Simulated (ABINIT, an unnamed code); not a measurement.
## TiO2 (Rutile): one start, several treatments of the self-energy

How much does the gap of TiO2 (Rutile) depend on the approximation to the self-energy?

Program: ABINIT 10.8.3. Level of theory: PBE and many-body steps on it, plane waves. Results are calculated unless marked as measured.

**Experimental background.**

- Gap 3.03 eV: direct gap, E perpendicular to c; optical experiment; 1.6 K; bulk crystal (literature value) (quoted in “Shallow Valence Band of Rutile GeO2 and P-type Doping”, 2020, arxiv:2011.08928).

- Gap 3.09 ± 0.06 eV: optical gap from Tauc plot assuming indirect allowed transition; UV/vis diffuse reflectance, Kubelka-Munk and Tauc analysis; film (30 nm ALD shell on quartz particles, grown at 200 C, annealed in air at 500 C; rutile-rich with some anatase) on SiO2 (quartz particles) (“Defect-Mediated Crystallization of the Particulate TiO2 Photocatalyst Grown by Atomic Layer Deposition”, 2024, pmc:11726664).

- Gap 3.28 eV: optical bandgap after anatase to rutile transformation; spectroscopic ellipsometry; film (polycrystalline sol-gel film on Si(100), annealed at high temperature below 800 °C) (“Photocatalytic Performance of Sol-Gel Prepared TiO2 Thin Films Annealed at Various Temperatures”, 2023, pmc:10419699).

- Gap 3.05 eV: band gap; bulk crystal (literature experimental value) (quoted in “Hydrogen related defects in titanium dioxide at the interface to palladium”, 2021, arxiv:2112.05953).

This is a report of a sequence of runs, with most program output left out.

## 1. The starting structure

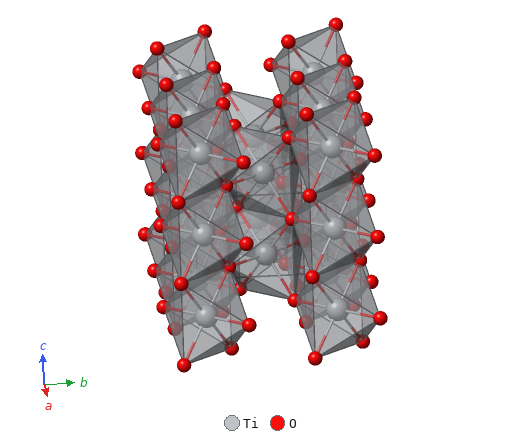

The starting structure, seen slightly off an axis (titanium light grey, oxygen red). 2×1×2 cells are drawn. Some periodic images of atoms are drawn too.

The cell and positions come from the Crystallography Open Database and are kept as given unless a step says otherwise.

## 2. Empty states on the mesh, 4×4×4 mesh, 318 bands

This step: ABINIT 10.8.3; DFT, PBE, plane waves, norm-conserving pseudopotentials.

The sums over transitions need many empty states on a uniform mesh; this step solves for them.

Input file run.abi:

```
acell 3*1.0 Angstrom
rprim 
  4.592200000000 0.000000000000 0.000000000000
  0.000000000000 4.592200000000 0.000000000000
  0.000000000000 0.000000000000 2.957400000000
ntypat 2
znucl 22 8
natom 6
typat 1 1 2 2 2 2
xred 
  0.000000000000 0.000000000000 0.000000000000
  0.500000000000 0.500000000000 0.500000000000
  0.304960000000 0.304960000000 0.000000000000
  0.195040000000 0.804960000000 0.500000000000
  0.695040000000 0.695040000000 0.000000000000
  0.804960000000 0.195040000000 0.500000000000
pp_dirpath "pseudos"
pseudos "Ti.upf, O.upf"
ecut 38
ngkpt 4 4 4
nshiftk 1
shiftk 0 0 0
kptopt 1
chksymbreak 0
irdden 1
istwfk *1
nband 318
prtvol 0
optdriver 6
gwr_task "HDIAGO"
paral_kgb 0
occopt 1
indata_prefix "in"
outdata_prefix "out"
tmpdata_prefix "tmp"
```

Command:

```bash
$ OMP_NUM_THREADS=1 mpirun -n 16 abinit run.abi > log
```

Wall time 4.7 min (16 MPI ranks of Arm Neoverse N1, shared host); peak memory 20 GiB.

Numbers from this step:

```
gap                                                           : 1.917 eV
k of the valence top                                          : 0, 0, 0
k of the conduction bottom                                    : 0, 0, 0
least direct gap                                              : 1.917 eV
k points computed                                             : 18
lowest point of the top converged band, above the valence top : 146.1334 eV
```

On this mesh the gap is 1.917 eV.

The density comes from a self-consistent run that is not shown.

## 3. Screening, 4×4×4 mesh, 140 bands, screening to 141.5 eV

The RPA dielectric matrix is built and inverted for each q.

This step: RPA screening on PBE, plane waves, norm-conserving pseudopotentials.

Changes to run.abi since step 2:

```diff
@@ -24,10 +24,11 @@
 chksymbreak 0
-irdden 1
 istwfk *1
-nband 318
-prtvol 0
-optdriver 6
-gwr_task "HDIAGO"
-paral_kgb 0
 occopt 1
+irdwfk 1
+optdriver 3
+nband 140
+ecuteps 5.2
+inclvkb 2
+awtr 1
+symchi 1
 indata_prefix "in"
```

Wall time 4.1 min (16 MPI ranks); peak memory 6.6 GiB; 65 min of CPU time.

This step gave:

- ε∞ with local fields, on this mesh, along the program's q direction: 8.554
- the same without local fields: 8.969
- plasma frequency: 32.58 eV
- plane waves in the screening matrix: 249

Local fields lower ε∞ by 5 %. On a Γ-centred mesh this coarse the value itself is usually too large, while a short band sum pulls it down.

## 4. G0W0, Godby-Needs plasmon pole

The self-energy is evaluated for the states that the input lists, and the levels follow from it, in one-shot runs by the linearised quasiparticle equation.

This step: G0W0 on PBE, plane waves, norm-conserving pseudopotentials.

Changes to run.abi since step 3:

```diff
@@ -27,8 +27,15 @@
 irdwfk 1
-optdriver 3
+optdriver 4
 nband 140
+gwcalctyp 0
+ecutsigx 38
+symsigma 1
+nkptgw 1
+kptgw 
+  0.0000000000 0.0000000000 0.0000000000
+bdgw 
+  22 26
 ecuteps 5.2
-inclvkb 2
-awtr 1
-symchi 1
+irdscr 1
+ppmodel 1
 indata_prefix "in"
```

Run time: 9.2 s. Hardware: 16 MPI ranks; peak memory 3.2 GiB; 2.4 min of CPU time.

This step gave:

| Quantity | Value |
| --- | --- |
| G0W0 gap on the points computed | 3.375 eV |
| starting gap on the mesh | 1.917 eV |
| k of the valence top | 0, 0, 0 |
| k of the conduction bottom | 0, 0, 0 |
| Z at the valence top | 0.765 |
| Z at the conduction bottom | 0.779 |
| least direct G0W0 gap on the computed points | 3.375 eV |

The gap on the mesh goes from 1.92 eV to 3.37 eV, a correction of +1.46 eV.

## 5. G0W0, von der Linden-Horsch plasmon pole

Changes to run.abi since step 4:

```diff
@@ -39,3 +39,3 @@
 irdscr 1
-ppmodel 1
+ppmodel 3
 indata_prefix "in"
```

Elapsed: 8.8 s, on 16 MPI ranks; peak memory 2.4 GiB; 2.3 min of CPU time.

This step gave:

* G0W0 gap on the points computed: 3.54 eV
* starting gap on the mesh: 1.917 eV
* k of the valence top: 0, 0, 0
* k of the conduction bottom: 0, 0, 0
* Z at the valence top: 0.832
* Z at the conduction bottom: 0.843
* least direct G0W0 gap on the computed points: 3.54 eV

Against G0W0 in ABINIT (4×4×4 mesh, 140 bands, screening to 141.5 eV, Godby-Needs plasmon pole), the gap moves by +0.165 eV.

## 6. G0W0, Engel-Farid plasmon pole

Changes to run.abi since step 5:

```diff
@@ -39,3 +39,3 @@
 irdscr 1
-ppmodel 3
+ppmodel 4
 indata_prefix "in"
```

It took 8.9 s on 16 MPI ranks; peak memory 2.4 GiB.

Numbers from this step:

* G0W0 gap on the points computed: 3.505 eV
* starting gap on the mesh: 1.917 eV
* k of the valence top: 0, 0, 0
* k of the conduction bottom: 0, 0, 0
* least direct G0W0 gap on the computed points: 3.505 eV

Against G0W0 in ABINIT (4×4×4 mesh, 140 bands, screening to 141.5 eV, Godby-Needs plasmon pole), the gap moves by +0.130 eV.

## 7. One-shot Hartree-Fock

This step: one-shot Hartree-Fock on PBE, plane waves, norm-conserving pseudopotentials.

Changes to run.abi since step 6:

```diff
@@ -28,4 +28,4 @@
 optdriver 4
-nband 140
-gwcalctyp 0
+nband 28
+gwcalctyp 5
 ecutsigx 38
@@ -37,5 +37,4 @@
   22 26
-ecuteps 5.2
-irdscr 1
-ppmodel 4
+ixc_sigma 40
+fftgw 31
 indata_prefix "in"
```

Run time: 4 s. Hardware: 16 MPI ranks; peak memory 1.5 GiB; 62 s of CPU time.

This step gave:

| Quantity | Value |
| --- | --- |
| quasiparticle gap on the points computed | 14.58 eV |
| starting gap on the mesh | 1.917 eV |
| k of the valence top | 0, 0, 0 |
| k of the conduction bottom | 0, 0, 0 |
| least direct quasiparticle gap on the computed points | 14.58 eV |

Against G0W0 in ABINIT (4×4×4 mesh, 140 bands, screening to 141.5 eV, Godby-Needs plasmon pole), the gap moves by +11.203 eV.

## 8. Screening, 4×4×4 mesh, 140 bands, screening to 141.5 eV

This step: RPA screening on PBE, plane waves, norm-conserving pseudopotentials.

Changes to run.abi since step 7:

```diff
@@ -27,14 +27,14 @@
 irdwfk 1
-optdriver 4
-nband 28
-gwcalctyp 5
-ecutsigx 38
-symsigma 1
-nkptgw 1
-kptgw 
-  0.0000000000 0.0000000000 0.0000000000
-bdgw 
-  22 26
-ixc_sigma 40
-fftgw 31
+optdriver 3
+nband 140
+ecuteps 5.2
+inclvkb 2
+awtr 1
+symchi 1
+gwcalctyp 2
+nfreqre 16
+freqremax 40 eV
+nfreqim 8
+spmeth 1
+nomegasf 120
 indata_prefix "in"
```

It took 5.1 min on 16 MPI ranks; peak memory 7.8 GiB; 81 min of CPU time.

This step gave:

```yaml
eps_infinity_with_local_fields_on_this_mesh_along_the_program_s_q_direction: 8.755
the_same_without_local_fields: 9.181
plasma_frequency: 32.58 eV
plane_waves_in_the_screening_matrix: 249
```

## 9. G0W0, contour deformation

This step: G0W0 on PBE, plane waves, norm-conserving pseudopotentials.

Changes to run.abi since step 8:

```diff
@@ -27,14 +27,14 @@
 irdwfk 1
-optdriver 3
+optdriver 4
 nband 140
+gwcalctyp 2
+ecutsigx 38
+symsigma 1
+nkptgw 1
+kptgw 
+  0.0000000000 0.0000000000 0.0000000000
+bdgw 
+  22 26
 ecuteps 5.2
-inclvkb 2
-awtr 1
-symchi 1
-gwcalctyp 2
-nfreqre 16
-freqremax 40 eV
-nfreqim 8
-spmeth 1
-nomegasf 120
+irdscr 1
 indata_prefix "in"
```

Run time: 7.8 s. Hardware: 16 MPI ranks; peak memory 3.1 GiB.

This step gave:

| Property | Result |
| --- | --- |
| G0W0 gap on the points computed | 3.382 eV |
| starting gap on the mesh | 1.917 eV |
| k of the valence top | 0, 0, 0 |
| k of the conduction bottom | 0, 0, 0 |
| least direct G0W0 gap on the computed points | 3.382 eV |

Against G0W0 in ABINIT (4×4×4 mesh, 140 bands, screening to 141.5 eV, Godby-Needs plasmon pole), the gap moves by +0.007 eV.

## 10. The runs together

Times are wall times on 16 MPI ranks of Arm Neoverse N1, shared host, good to a factor of about two. A run's time includes the screening step that it read.

```
                                     run   mesh  bands  screening cutoff (eV)  DFT gap (eV)  gap on the mesh (eV)  direct (eV)  ε∞ used     time
          G0W0, Godby-Needs plasmon pole  4×4×4    140                  141.5         1.917                 3.375        3.375     8.55  4.2 min
G0W0, von der Linden-Horsch plasmon pole  4×4×4    140                  141.5         1.917                 3.540        3.540     8.55  4.2 min
          G0W0, Engel-Farid plasmon pole  4×4×4    140                  141.5         1.917                 3.505        3.505     8.55  4.2 min
                   one-shot Hartree-Fock  4×4×4      -                      -         1.917                14.578       14.578        -      4 s
               G0W0, contour deformation  4×4×4    140                  141.5         1.917                 3.382        3.382     8.75  5.2 min
```

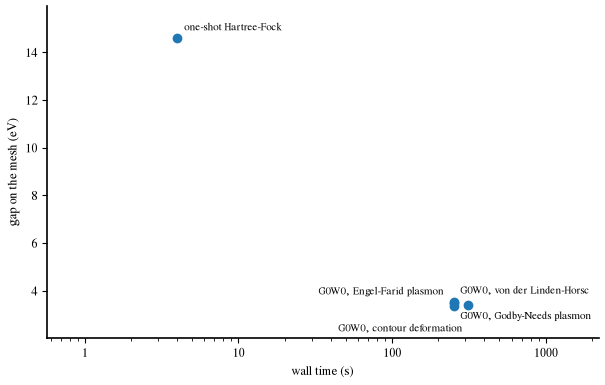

Result against wall time.

## 11. Summary of results

```yaml
g0w0_godby_needs_plasmon_pole: 3.375 eV
g0w0_von_der_linden_horsch_plasmon_pole: 3.540 eV
g0w0_engel_farid_plasmon_pole: 3.505 eV
one_shot_hartree_fock: 14.578 eV
g0w0_contour_deformation: 3.382 eV
known_limits: not at the basis limit; coarse k mesh
```

What this shows: G0W0, von der Linden-Horsch plasmon pole: +0.165 eV against G0W0, Godby-Needs plasmon pole. G0W0, Engel-Farid plasmon pole: +0.130 eV against G0W0, Godby-Needs plasmon pole. One-shot Hartree-Fock: +11.203 eV against G0W0, Godby-Needs plasmon pole. G0W0, contour deformation: +0.007 eV against G0W0, Godby-Needs plasmon pole. Bare exchange alone opens the gap to 14.58 eV; against G0W0, correlation takes back 11.20 eV. Against experiment, by G0W0, Godby-Needs plasmon pole: the direct gap of 3.37 eV lies +0.34 eV from the measured 3.03 eV (direct, 1.6 K, quoted 2020); the gap of 3.37 eV lies +0.28 eV from the measured 3.09 ± 0.06 eV (indirect, on SiO2 (quartz particles), 2024); the gap of 3.37 eV lies +0.09 eV from the measured 3.28 eV (optical, 2023); the gap of 3.37 eV lies +0.32 eV from the measured 3.05 eV (kind not stated, quoted 2021). An exciton line or allowed optical edge lies below the quasiparticle gap by the binding energy; a forbidden edge can push the onset above it. These are gaps on the mesh, at modest bands and cutoff. The calculation has static nuclei and no excitons; a measured gap holds zero-point and thermal motion, which mostly lowers it. Bands and cutoff are finite, so the gap is not at the basis limit. The miss can reach some tenths of an eV and take either sign; the mesh is an error of its own. In the G0W0 runs levels were corrected at 1 k point alone, so a gap called «on the mesh» is the least over those, and an edge elsewhere would be missed. The 4×4×4 mesh is coarse for this cell, which bears on the long-range parts of exchange and screening.

[Paths, hosts, dates, memory and timing lines, banners, echoed tables and standing remarks are left out of the program output.]

[Logs are printed without paths, hosts, clocks, repeated set-up lines and the standing remarks that a program may print on its own settings, such as how far it seeks lower states.]

[Runs of the session that timed out or met a known fault of the program may be left out.]

[Hosts, paths, dates, database ids (printed as entryN), source tags and the programs' standing remarks are cut or masked in the printed files.]

[G0W0 gaps are taken among the corrected bands and points alone; a level outside them can change the order at an edge.]

[Where the unnamed code stands beside ABINIT at settings called matched, ABINIT's density can come from a denser mesh and the files from another edition; pairs whose starting gaps differed by over 0.03 eV were left out, so agreement reads better than it is.]
